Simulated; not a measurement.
# Infrared spectrum of AgBr from first principles

AgBr in the cubic space group F4̄3m; a = 6.030 Å. Zone-centre modes computed with LDA by linear response. Each line is drawn with a width of 10 cm⁻¹, chosen for the plot; the lines are those of transverse modes, and the longitudinal ones of polar modes lie higher.

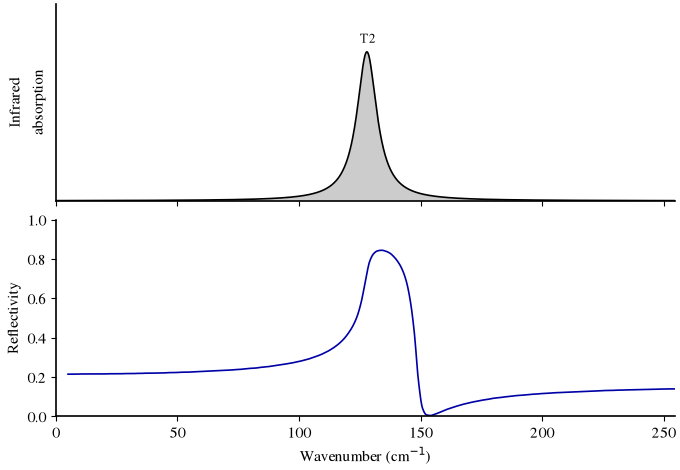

With two atoms in the primitive cell there are 3 optical modes. The two transverse ones lie at 127.9 cm⁻¹; the longitudinal one is lifted by its electric field. The vibrations raise the dielectric constant from 5.50 (electrons alone) to 7.46. By the Lyddane–Sachs–Teller relation the longitudinal partner of the single infrared mode then lies at 149 cm⁻¹. More than 80 % of the light is reflected from about 130 to 140 cm⁻¹: the reststrahlen band. The reflectivity treats each mode as an oscillator whose damping is assumed to be 2 % of its frequency.

AgBr normally takes another structure (Fm3̄m).

Measured cost: 17 s on 4 threads of Intel Xeon 6975P-C (Granite Rapids), shared host (DFPT phonons, LDA, AgBr, 2 atoms, k-mesh 6×6×6, cutoff 1170.1 eV).
